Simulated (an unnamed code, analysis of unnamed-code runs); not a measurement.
**Ca_Al in AlN (P6_3mc), charge 0**

Wanted: the geometry of Ca_Al at charge 0 in AlN (P6_3mc), and the states that it brings. We take a cell of 72 host atoms with 1 Al taken out and 1 Ca put in.

Method: plane-wave PAW DFT, PBE; relaxation and single points of a defect supercell, in the unnamed code.

**1. The structure**

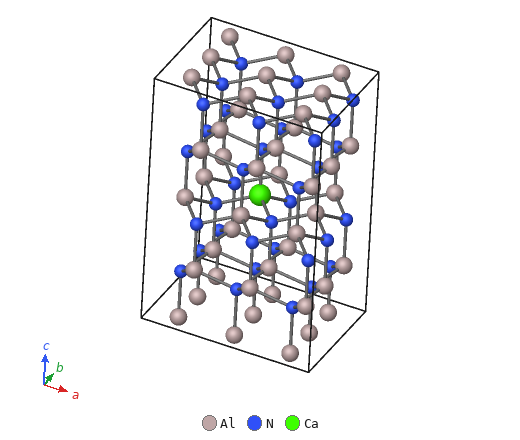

Start, viewed from a free direction; aluminium light grey, nitrogen blue, calcium green. Some periodic images of atoms are drawn too.

The cell holds 72 atoms: 35 Al, 36 N and 1 Ca. Its edges and angles: a = 9.389 Å, b = 9.389 Å, c = 10.035 Å, α = 90.0°, β = 90.0°, γ = 120.0°. It derives from AlN (space group P6_3mc). Nearest the centre at fractional (0.444, 0.556, 0.500): Ca34 at 0.00 Å, N11 at 1.90 Å, N43 at 1.90 Å, N35 at 1.90 Å, N40 at 1.91 Å, Al13 at 3.09 Å, Al9 at 3.09 Å, Al41 at 3.09 Å.

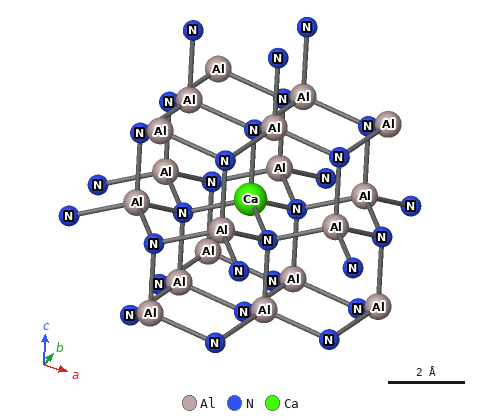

The atoms within 5 Å of the centre.

As a file:

```xyz
72
Lattice="9.3893 0.0000 0.0000 -4.6946 8.1313 0.0000 0.0000 0.0000 10.0348" Properties=species:S:1:pos:R:3 pbc="T T T"
Al    1.5649    0.9035    2.5049
Al    0.0000    1.8070    5.0136
N     1.5649    0.9035    4.4192
N     0.0000    1.8070    1.9104
Al    1.5649    0.9035    7.5223
Al    0.0000    1.8070   10.0310
N     1.5649    0.9035    9.4366
N     0.0000    1.8070    6.9279
Al    0.0000    3.6139    2.5049
Al   -1.5649    4.5174    5.0136
N     0.0000    3.6139    4.4192
N    -1.5649    4.5174    1.9104
Al    0.0000    3.6139    7.5223
Al   -1.5649    4.5174   10.0310
N     0.0000    3.6139    9.4366
N    -1.5649    4.5174    6.9279
Al   -1.5649    6.3244    2.5049
Al   -3.1298    7.2279    5.0136
N    -1.5649    6.3244    4.4192
N    -3.1298    7.2279    1.9104
Al   -1.5649    6.3244    7.5223
Al   -3.1298    7.2279   10.0310
N    -1.5649    6.3244    9.4366
N    -3.1298    7.2279    6.9279
Al    4.6946    0.9035    2.5049
Al    3.1298    1.8070    5.0136
N     4.6946    0.9035    4.4192
N     3.1298    1.8070    1.9104
Al    4.6946    0.9035    7.5223
Al    3.1298    1.8070   10.0310
N     4.6946    0.9035    9.4366
N     3.1298    1.8070    6.9279
Al    3.1298    3.6139    2.5049
Ca    1.5649    4.5174    5.0136
N     3.1298    3.6139    4.4192
N     1.5649    4.5174    1.9104
Al    3.1298    3.6139    7.5223
Al    1.5649    4.5174   10.0310
N     3.1298    3.6139    9.4366
N     1.5649    4.5174    6.9279
Al    1.5649    6.3244    2.5049
Al    0.0000    7.2279    5.0136
N     1.5649    6.3244    4.4192
N     0.0000    7.2279    1.9104
Al    1.5649    6.3244    7.5223
Al    0.0000    7.2279   10.0310
N     1.5649    6.3244    9.4366
N     0.0000    7.2279    6.9279
Al    7.8244    0.9035    2.5049
Al    6.2595    1.8070    5.0136
N     7.8244    0.9035    4.4192
N     6.2595    1.8070    1.9104
Al    7.8244    0.9035    7.5223
Al    6.2595    1.8070   10.0310
N     7.8244    0.9035    9.4366
N     6.2595    1.8070    6.9279
Al    6.2595    3.6139    2.5049
Al    4.6946    4.5174    5.0136
N     6.2595    3.6139    4.4192
N     4.6946    4.5174    1.9104
Al    6.2595    3.6139    7.5223
Al    4.6946    4.5174   10.0310
N     6.2595    3.6139    9.4366
N     4.6946    4.5174    6.9279
Al    4.6946    6.3244    2.5049
Al    3.1298    7.2279    5.0136
N     4.6946    6.3244    4.4192
N     3.1298    7.2279    1.9104
Al    4.6946    6.3244    7.5223
Al    3.1298    7.2279   10.0310
N     4.6946    6.3244    9.4366
N     3.1298    7.2279    6.9279
```

Known beforehand: the electronic dielectric constant, (4.49, 4.49, 4.72), and the static one, (8.15, 8.15, 9.65), computed on the host (DFPT, PBEsol, on the r2SCAN cell), and a cell off the functional's own equilibrium shifts the ionic part.

The cell's shortest repeat is 9.4 Å.

The run is spin-polarised, with the moment locked to 1 μB.

**2. Relaxing the atoms, PBE**

Each atom starts 0.05 Å or so off its site in a random direction: a symmetric start keeps its symmetry, and would miss off-centre moves and Jahn–Teller distortions. Forces are taken at the zone centre alone. The electron count is odd, so at least one spin is unpaired; this run locks the moment at 1 μB.

Contents of q0_M1.relax_smeared/input.yaml:

```yaml
crystal:
  lattice:
    - [3.12975696, 3.0e-08, 0.0]
    - [-1.5648785, 2.71044902, 0.0]
    - [0.0, 0.0, 5.0174033]
  atoms:
    - { symbol: Al, position: [0.66666667, 0.33333333, 0.49923537] }
    - { symbol: Al, position: [0.33333333, 0.66666667, 0.99923537] }
    - { symbol: "N", position: [0.66666667, 0.33333333, 0.88076463] }
    - { symbol: "N", position: [0.33333333, 0.66666667, 0.38076463] }
  supercell: [3, 3, 2]
  defects: [{ substitution: { at: 33, symbol: Ca } }]
basis:
  ecutwfc: 420
  xc_grid: 2
hamiltonian:
  xc: pbe
  pseudopotentials: { kind: paw, paw: { folder: soft_1 } }
kpoints:
  mp_grid: { grid: [1, 1, 1] }
magnetization:
  spin_polarized: true
  initial_magnetization: 1
  spin_locking: { lock_magnetization: hard }
scf:
  occupations: { method: fermi_dirac, width: 0.01 }
  max_iter: 60
output:
  forces: true
  charged_corrections: { epsilon: [4.49, 4.49, 4.72], static_epsilon: [8.15, 8.15, 9.65] }
relax:
  f_tol: 0.01
  max_steps: 80
  random_displacement: { amplitude: 0.05, seed: 9860 }
checkpoint:
  write: "../q0_M1.relax_smeared.run"
  compress: false
  write_wavefunctions: true
  write_every: 100000
```

Started as:

```bash
> dft run input.yaml --threads 4 --pin off --max-ram 7536MiB --backend cpu --events-out ev --progress --plain --runs-dir out
```

Numbers of over 12 decimals in the logs are rounded to 6 here.

Log:

```text
[... repeated set-up lines and file paths are left out, and long positions are rounded to six places ...]
Engine: dft, aarch64-unknown-linux-gnu
Pseudopotentials: kind: paw
Pseudopotential: Al, paw, valence charge 3, recommended cutoff 420 eV (normal), soft_1/Al.paw
Pseudopotential: N, paw, valence charge 5, recommended cutoff 420 eV (normal), soft_1/N.paw
Pseudopotential: Ca, paw, valence charge 10, recommended cutoff 420 eV (normal), soft_1/Ca.paw
Functional definition: PBE
  parameter kappa = 0.804
  parameter beta = 0.066725
  exchange = pbe_x(kappa = kappa, mu = beta*pi^2/3)
  correlation = pbe_c(beta = beta)
Crystal: 72 atoms, lattice volume = 766.132 Å³
Basis set: ecut = 420 eV, 14913 PW (Γ), exchange–correlation on 128×128×144 points (8 copies of the dense FFT grid, shifted against one another)
Bands: 220, of which v1, the nominal top of the filled ones, is band 148 counted from 1 (147 counted from 0)
Symmetry: 1 space group operations
k-points: 1
Non-local potential: Al, projectors of the file, l = 0: 2, l = 1: 2, l = 2: 1
Non-local potential: N, projectors of the file, l = 0: 2, l = 1: 2, l = 2: 1
Non-local potential: Ca, projectors of the file, l = 0: 3, l = 1: 2, l = 2: 2
PAW form: soft (Blöchl's): semilocal exchange-correlation on the pseudo side does not see the compensation charge
PAW one-centre angular grid: Al, 110 points (default); XC on 64 Gauss nodes
PAW one-centre angular grid: N, 110 points (default); XC on 64 Gauss nodes
PAW one-centre angular grid: Ca, 110 points (default); XC on 64 Gauss nodes
Initial density: superposition of atomic densities (chi_scale 0.1, normalization cell, long waves kept (reshape's long-wave potential 0.28 eV rms))
Starting moments: Σ|m| = 1 μB on 72 of 72 sites
Initial wavefunctions: pseudopotential atomic-orbital guess
Functional: x = pbe(κ = 0.804, μ = 0.219515), c = pbe(β = 0.066725)
SCF iter   1: F=—  HF=-34600.982278 eV  |F-HF|=—  |Δ(HF+E_count)|=         —  Δρ=6.96e-2 (↑6.96e-2 ↓6.85e-2)  dr2=2.07e2  dr2_m=5.46e-2  M=1.000 μB ∫|m|=1.008 μB  β_m=0.30  ethr=3.10e-3  ⟨swp⟩=7.5  Hψ=2243  notcnv=0  defer=61
preconditioner: auto → Resta (q_TF=auto, 2.327 Å⁻¹)  ε∞=3.8  [insulator: Δε(μ)=0.090 eV  Ē_g=13.617 eV  σ=0.010 eV  W_gap=0.98  n_scr=162 (ndim 8)  ℏωp=22.7 eV  f_vac=0.000  D(μ)=2.12/eV (n_scr^D=2)  ε∞_Penn≈3.8]
spin=Collinear: Resta preconditioning applied to the charge; magnetization (m = ρ↑ − ρ↓) channel mixes plain (no charge-response kernel on spin).
SCF iter   2: F=—  HF=-34554.604400 eV  |F-HF|=—  |Δ(HF+E_count)|=    4.64e1  Δρ=3.46e-2 (↑3.46e-2 ↓3.39e-2)  dr2=5.65e1  dr2_m=1.48e-2  M=1.000 μB ∫|m|=1.043 μB  β_m=0.44  ethr=3.10e-3  ⟨swp⟩=3.5  Hψ=821  notcnv=0  defer=134
SCF iter   3: F=—  HF=-34539.846568 eV  |F-HF|=—  |Δ(HF+E_count)|=    1.48e1  Δρ=1.78e-2 (↑1.40e-2 ↓1.78e-2)  dr2=4.67e0  dr2_m=1.86e-1  M=1.000 μB ∫|m|=1.154 μB  β_m=0.60  ethr=3.10e-3  ⟨swp⟩=3.5  Hψ=821  notcnv=0  defer=134
SCF iter   4: F=—  HF=-34539.545068 eV  |F-HF|=—  |Δ(HF+E_count)|=   3.01e-1  Δρ=1.35e-2 (↑7.71e-3 ↓1.35e-2)  dr2=3.06e0  dr2_m=2.07e-1  M=1.000 μB ∫|m|=1.110 μB  β_m=0.65  ethr=1.58e-3  ⟨swp⟩=2.0  Hψ=774  notcnv=0  defer=134
SCF iter   5: F=—  HF=-34539.807183 eV  |F-HF|=—  |Δ(HF+E_count)|=   2.62e-1  Δρ=1.21e-2 (↑5.12e-3 ↓1.21e-2)  dr2=2.76e0  dr2_m=1.44e-1  M=1.000 μB ∫|m|=1.109 μB  β_m=0.51  ethr=1.04e-3  ⟨swp⟩=2.5  Hψ=712  notcnv=0  defer=134
SCF iter   6: F=—  HF=-34539.484670 eV  |F-HF|=—  |Δ(HF+E_count)|=   3.23e-1  Δρ=1.28e-2 (↑1.55e-3 ↓1.28e-2)  dr2=2.32e0  dr2_m=2.65e-1  M=1.000 μB ∫|m|=1.132 μB  β_m=0.41  ethr=9.35e-4  ⟨swp⟩=2.0  Hψ=538  notcnv=0  defer=134
SCF iter   7: F=—  HF=-34539.406438 eV  |F-HF|=—  |Δ(HF+E_count)|=   7.82e-2  Δρ=5.98e-3 (↑1.42e-3 ↓5.98e-3)  dr2=4.71e-1  dr2_m=5.64e-2  M=1.000 μB ∫|m|=1.098 μB  β_m=0.43  ethr=7.87e-4  ⟨swp⟩=1.5  Hψ=407  notcnv=0  defer=134
SCF iter   8: F=—  HF=-34539.391497 eV  |F-HF|=—  |Δ(HF+E_count)|=   1.49e-2  Δρ=5.32e-3 (↑9.15e-4 ↓5.32e-3)  dr2=3.69e-1  dr2_m=4.52e-2  M=1.000 μB ∫|m|=1.090 μB  β_m=0.35  ethr=1.60e-4  ⟨swp⟩=2.0  Hψ=410  notcnv=0  defer=134
SCF iter   9: F=—  HF=-34539.397385 eV  |F-HF|=—  |Δ(HF+E_count)|=   5.89e-3  Δρ=6.40e-3 (↑7.85e-4 ↓6.40e-3)  dr2=5.48e-1  dr2_m=6.25e-2  M=1.000 μB ∫|m|=1.085 μB  β_m=0.30  ethr=1.25e-4  ⟨swp⟩=2.0  Hψ=345  notcnv=0  defer=134
SCF iter  10: F=—  HF=-34539.387126 eV  |F-HF|=—  |Δ(HF+E_count)|=   1.03e-2  Δρ=3.13e-3 (↑4.63e-4 ↓3.13e-3)  dr2=1.09e-1  dr2_m=1.80e-2  M=1.000 μB ∫|m|=1.086 μB  β_m=0.38  ethr=1.25e-4  ⟨swp⟩=1.5  Hψ=308  notcnv=0  defer=134
SCF iter  11: F=—  HF=-34539.387698 eV  |F-HF|=—  |Δ(HF+E_count)|=   5.72e-4  Δρ=8.05e-4 (↑2.53e-4 ↓8.05e-4)  dr2=6.92e-3  dr2_m=1.33e-3  M=1.000 μB ∫|m|=1.080 μB  β_m=0.36  ethr=3.71e-5  ⟨swp⟩=1.5  Hψ=407  notcnv=0  defer=134
SCF iter  12: F=—  HF=-34539.388578 eV  |F-HF|=—  |Δ(HF+E_count)|=   8.80e-4  Δρ=1.13e-3 (↑1.38e-4 ↓1.13e-3)  dr2=1.44e-2  dr2_m=2.30e-3  M=1.000 μB ∫|m|=1.080 μB  β_m=0.36  ethr=2.35e-6  ⟨swp⟩=2.0  Hψ=412  notcnv=0  defer=134
SCF iter  13: F=—  HF=-34539.388669 eV  |F-HF|=—  |Δ(HF+E_count)|=   9.17e-5  Δρ=6.93e-4 (↑7.10e-5 ↓6.93e-4)  dr2=5.63e-3  dr2_m=8.85e-4  M=1.000 μB ∫|m|=1.080 μB  β_m=0.42  ethr=2.35e-6  ⟨swp⟩=1.0  Hψ=306  notcnv=0  defer=134
SCF iter  14: F=—  HF=-34539.388657 eV  |F-HF|=—  |Δ(HF+E_count)|=   1.21e-5  Δρ=3.42e-4 (↑2.13e-5 ↓3.42e-4)  dr2=1.34e-3  dr2_m=2.12e-4  M=1.000 μB ∫|m|=1.080 μB  β_m=0.52  ethr=1.91e-6  ⟨swp⟩=1.0  Hψ=306  notcnv=0  defer=134
SCF iter  15: F=—  HF=-34539.389403 eV  |F-HF|=—  |Δ(HF+E_count)|=   7.46e-4  Δρ=6.34e-5 (↑7.09e-6 ↓6.34e-5)  dr2=4.77e-5  dr2_m=7.54e-6  M=1.000 μB ∫|m|=1.080 μB  β_m=0.66  ethr=4.55e-7  ⟨swp⟩=1.5  Hψ=307  notcnv=0  defer=134
SCF iter  16: F=—  HF=-34539.389403 eV  |F-HF|=—  |Δ(HF+E_count)|=   2.04e-7  Δρ=3.76e-5 (↑5.34e-6 ↓3.76e-5)  dr2=1.75e-5  dr2_m=2.41e-6  M=1.000 μB ∫|m|=1.080 μB  β_m=0.53  ethr=1.62e-8  ⟨swp⟩=1.5  Hψ=309  notcnv=0  defer=134
SCF iter  17: F=—  HF=-34539.389403 eV  |F-HF|=—  |Δ(HF+E_count)|=   3.27e-7  Δρ=1.59e-5 (↑1.62e-6 ↓1.59e-5)  dr2=2.57e-6  dr2_m=4.69e-7  M=1.000 μB ∫|m|=1.080 μB  β_m=0.52  ethr=5.92e-9  ⟨swp⟩=2.0  Hψ=309  notcnv=0  defer=134
SCF iter  18: F=—  HF=-34539.389403 eV  |F-HF|=—  |Δ(HF+E_count)|=   4.13e-8  Δρ=6.48e-6 (↑8.32e-7 ↓6.48e-6)  dr2=4.18e-7  dr2_m=8.42e-8  M=1.000 μB ∫|m|=1.080 μB  β_m=0.76  ethr=8.47e-10  ⟨swp⟩=2.5  Hψ=775  notcnv=0
SCF iter  19: F=—  HF=-34539.389403 eV  |F-HF|=—  |Δ(HF+E_count)|=   4.79e-9  Δρ=2.61e-6 (↑4.51e-7 ↓2.61e-6)  dr2=8.72e-8  dr2_m=1.18e-8  M=1.000 μB ∫|m|=1.080 μB  β_m=0.72  ethr=1.42e-10  ⟨swp⟩=2.0  Hψ=743  notcnv=0
[...]
relax step   5: F+E_penalty+E_count = -34545.44049183 eV  Δ(F+E_penalty+E_count) = -2.553e-2 eV  max|allowed force component| = 4.397e-2 eV/Å  Δτ_max = 0.0277 Å  (15 SCF iters, accepted)
relax step   6: F+E_penalty+E_count = -34545.44180241 eV  Δ(F+E_penalty+E_count) = -1.311e-3 eV  max|allowed force component| = 5.546e-2 eV/Å  Δτ_max = 0.0084 Å  (13 SCF iters, dr2 threshold 1.21e-7 eV, accepted)
relax step   7: F+E_penalty+E_count = -34545.44311597 eV  Δ(F+E_penalty+E_count) = -1.314e-3 eV  max|allowed force component| = 8.010e-2 eV/Å  Δτ_max = 0.0383 Å  (10 SCF iters, dr2 threshold 1.92e-7 eV, accepted)
relax step   8: F+E_penalty+E_count = -34545.44453846 eV  Δ(F+E_penalty+E_count) = -1.422e-3 eV  max|allowed force component| = 4.155e-2 eV/Å  Δτ_max = 0.0188 Å  (9 SCF iters, dr2 threshold 6.42e-6 eV, accepted)
relax step   9: F+E_penalty+E_count = -34545.44526754 eV  Δ(F+E_penalty+E_count) = -7.291e-4 eV  max|allowed force component| = 2.155e-2 eV/Å  Δτ_max = 0.0076 Å  (8 SCF iters, dr2 threshold 4.64e-7 eV, accepted)
relax step  10: F+E_penalty+E_count = -34545.44547083 eV  Δ(F+E_penalty+E_count) = -2.033e-4 eV  max|allowed force component| = 1.522e-2 eV/Å  Δτ_max = 0.0097 Å  (8 SCF iters, dr2 threshold 1.25e-7 eV, accepted)
SCF iter   1: F=—  HF=-34545.444822 eV  |F-HF|=—  |Δ(HF+E_count)|=         —  Δρ=1.62e-4 (↑7.71e-5 ↓1.62e-4)  dr2=4.15e-4  dr2_m=4.25e-5  M=1.000 μB ∫|m|=1.113 μB  β_m=0.30  ethr=9.84e-7  ⟨swp⟩=5.0  Hψ=1033  notcnv=0  defer=132
SCF iter   2: F=—  HF=-34545.444812 eV  |F-HF|=—  |Δ(HF+E_count)|=   9.64e-6  Δρ=1.95e-4 (↑5.88e-5 ↓1.95e-4)  dr2=6.24e-4  dr2_m=5.55e-5  M=1.000 μB ∫|m|=1.113 μB  β_m=0.25  ethr=1.41e-7  ⟨swp⟩=1.5  Hψ=507  notcnv=0  defer=132
SCF iter   3: F=—  HF=-34545.444793 eV  |F-HF|=—  |Δ(HF+E_count)|=   1.92e-5  Δρ=8.93e-5 (↑4.85e-5 ↓8.93e-5)  dr2=1.22e-4  dr2_m=1.39e-5  M=1.000 μB ∫|m|=1.113 μB  β_m=0.31  ethr=1.41e-7  ⟨swp⟩=1.5  Hψ=311  notcnv=0  defer=132
SCF iter   4: F=—  HF=-34545.444787 eV  |F-HF|=—  |Δ(HF+E_count)|=   6.30e-6  Δρ=2.87e-5 (↑1.92e-5 ↓2.87e-5)  dr2=9.75e-6  dr2_m=1.83e-6  M=1.000 μB ∫|m|=1.113 μB  β_m=0.40  ethr=4.13e-8  ⟨swp⟩=2.0  Hψ=601  notcnv=0  defer=132
SCF iter   5: F=—  HF=-34545.445567 eV  |F-HF|=—  |Δ(HF+E_count)|=   7.80e-4  Δρ=1.40e-5 (↑6.54e-6 ↓1.40e-5)  dr2=2.41e-6  dr2_m=4.20e-7  M=1.000 μB ∫|m|=1.113 μB  β_m=0.51  ethr=3.31e-9  ⟨swp⟩=2.5  Hψ=602  notcnv=0  defer=132
iter 6 did not close the SCF: its close was put off for a magnetic moment that had not settled (scf_convergence_deferred on its scf_iter line)
SCF iter   6: F=-34545.445567 eV  HF=-34545.445567 eV  |F-HF|=1.11e-8  |Δ(HF+E_count)|=   1.08e-7  Δρ=2.40e-6 (↑1.52e-6 ↓2.40e-6)  dr2=6.03e-8  dr2_m=1.61e-8  M=1.000 μB ∫|m|=1.113 μB  β_m=0.58  ethr=3.39e-11  ⟨swp⟩=2.0  Hψ=1343  notcnv=0
iter 7 did not close the SCF: its close was put off for a magnetic moment that had not settled (scf_convergence_deferred on its scf_iter line)
SCF iter   7: F=-34545.445567 eV  HF=-34545.445567 eV  |F-HF|=9.31e-9  |Δ(HF+E_count)|=   1.75e-8  Δρ=1.08e-6 (↑7.71e-7 ↓1.08e-6)  dr2=1.83e-8  dr2_m=2.16e-9  M=1.000 μB ∫|m|=1.113 μB  β_m=0.62  ethr=2.04e-11  ⟨swp⟩=1.5  Hψ=1049  notcnv=0
SCF iter   8: F=-34545.445567 eV  HF=-34545.445567 eV  |F-HF|=9.17e-10  |Δ(HF+E_count)|=   2.04e-9  Δρ=3.89e-7 (↑2.03e-7 ↓3.89e-7)  dr2=2.10e-9  dr2_m=2.98e-10  M=1.000 μB ∫|m|=1.113 μB  ethr=6.19e-12  ⟨swp⟩=1.0  Hψ=1010  notcnv=0
SCF 11 converged in 8 iterations: F = -34545.445567 eV  dr2 = 2.10e-9
relax step  11: F+E_penalty+E_count = -34545.44556731 eV  Δ(F+E_penalty+E_count) = -9.647e-5 eV  max|allowed force component| = 4.090e-3 eV/Å  Δτ_max = 0.0035 Å  (8 SCF iters, accepted)
NSCF: frozen V_eff on 1 k-points
the band table was solved once a step of the walk had ended and its energy, with any forces and stress, was formed, with the checks that follow a solve (2174 applications of the Hamiltonian). They found nothing against the state; [...]
SCF converged after 8 iterations
Stability checked in part: among states of this total moment the steps that led to this state did not find it unstable. No probe was made; neither looks for a lower state of another moment (fixed_total_moment; see scf.lower_state_search)
Magnetization: 1.0000 μB (148.0000 up, 147.0000 down)
Absolute magnetization: 1.1173 μB (∫|ρ↑−ρ↓|, with the PAW one-centre terms)
Spin contamination: 0.0035 ħ² per cell (⟨S²⟩ above its minimum at these occupations)
Per-site moments (μB) at R_I (Å): [(-2.2817692214625957e-5, 0.780486), (-0.000139101, 0.767518), (0.000989317, 0.785035), [... 69 left out ...]
Free energy (F): -34545.445567 eV
Harris-Foulkes:  -34545.445567 eV  (|F-HF|=9.17e-10)
Internal energy: -34545.444825 eV  (E = F + TS)
E sigma→0 (E₀):  -34545.445196 eV
Entropy (-TS):   -0.000742 eV (-0.010 meV/atom)
Fermi energy:    7.457613 (↑ 9.241238, ↓ 7.457612) eV
--- Per-component energies (eV) ---
  E_band       = 427.797142
  E_kinetic    = 5874.502954
  E_local      = -8388.953380  (includes V_loc(G=0)·N_el)
  E_nonlocal   = 1680.234118
  E_hartree    = 3087.890595
  E_xc         = -3654.065706
  E_vxc        = -3978.752042  (∫ρ·V_xc dr)
  E_paw        = -21918.031398  (= ΣΔE_a)
  E_vpaw       = -935.046700  (= ΣTr[D̂ρ^β])
  E_aug_tail   = 0.031357  (compensation charges beyond the density's cutoff)
  E_ewald      = -11227.053365
  E_smearing   = -0.000742  (= −TS)
  E_closure    = 0.000000  (closes the sum)
  Σ components = -34545.445567   (vs F -34545.445567, Δ=0.00e0)
--- Forces (eV/Å), atoms counted from 1 ---
  atom   1  Al    -0.00081718     0.00073321    -0.00083661
  atom   2  Al    -0.00400487     0.00049687    -0.00233257
  [... 6 atoms left out ...]
  atom   9  Al    -0.00189800    -0.00163941     0.00149164
  [... 1 atom left out ...]
  atom  11  N      0.00375489     0.00287566     0.00062052
  [... 1 atom left out ...]
  atom  13  Al     0.00023083     0.00023484     0.00012141
  [... 19 atoms left out ...]
  atom  33  Al    -0.00048338    -0.00059799    -0.00318176
  atom  34  Ca     0.00150418    -0.00069859     0.00062381
  atom  35  N      0.00270094    -0.00409027    -0.00013783
  [... 4 atoms left out ...]
  atom  40  N      0.00031526     0.00003755    -0.00165581
  atom  41  Al     0.00007121     0.00039368    -0.00099152
  [... 1 atom left out ...]
  atom  43  N     -0.00341806    -0.00227898    -0.00065029
  [... 1 atom left out ...]
  atom  45  Al     0.00026204     0.00011217     0.00198586
  [... 27 atoms left out ...]
  max |Σ_I F_I| component: 4.62e-5 eV/Å
--- Band table (eV) ---
  k-point 0 ↑: bands = ["-30.2646", "-11.7698", "-11.6511", "-11.5223", [... 212 left out ...] "17.4316", "17.5446", "17.5472", "17.5607"]
  k-point 0 ↓: bands = ["-30.2194", "-11.6660", "-11.5939", "-11.5068", [... 212 left out ...] "17.5015", "17.5504", "17.5627", "17.6027"]
--- Relaxed structure (11 steps of the walk, 10 accepted, 0 SCFs on fresh bases) ---
  F+E_penalty+E_count = -34545.44556731 eV   max|allowed force component| = 4.090e-3 eV/Å
  atoms:
    - { symbol: Al, position: [0.222441, 0.112105, 0.249467] }
    - { symbol: Al, position: [0.103157, 0.216521, 0.501825] }
    [... 6 atoms left out ...]
    - { symbol: Al, position: [0.213911, 0.441258, 0.241321] }
    [... 1 atom left out ...]
    - { symbol: N, position: [0.178666, 0.426191, 0.428987] }
    [... 1 atom left out ...]
    - { symbol: Al, position: [0.221738, 0.445055, 0.757122] }
    [... 19 atoms left out ...]
    - { symbol: Al, position: [0.559980, 0.441408, 0.241851] }
    - { symbol: Ca, position: [0.437118, 0.542778, 0.490352] }
    - { symbol: N, position: [0.579715, 0.427094, 0.429254] }
    [... 4 atoms left out ...]
    - { symbol: N, position: [0.443628, 0.554646, 0.716943] }
    - { symbol: Al, position: [0.557858, 0.782935, 0.248185] }
    [... 1 atom left out ...]
    - { symbol: N, position: [0.567518, 0.801918, 0.433080] }
    [... 1 atom left out ...]
    - { symbol: Al, position: [0.555212, 0.777632, 0.754915] }
    [... 27 atoms left out ...]
```

Run time: 2.2 min. Hardware: 4 threads of Arm Neoverse V1, shared host; peak memory 1.3 GiB; 8.3 min of CPU time.

[end of part 1 of 2]

[Logs are printed without paths, hosts, clocks, repeated set-up lines and the standing remarks that a program may print on its own settings, such as how far it seeks lower states.]

[Hosts, paths, dates, database ids (printed as entryN), source tags and the programs' standing remarks are cut or masked in the printed files.]

[A defect's name tells the site on which it was built; relaxed atoms can leave that site.]

[For some hosts the program warned that the k-mesh of the response run may be too coarse for force constants and the static dielectric constant; such warnings are not shown here.]
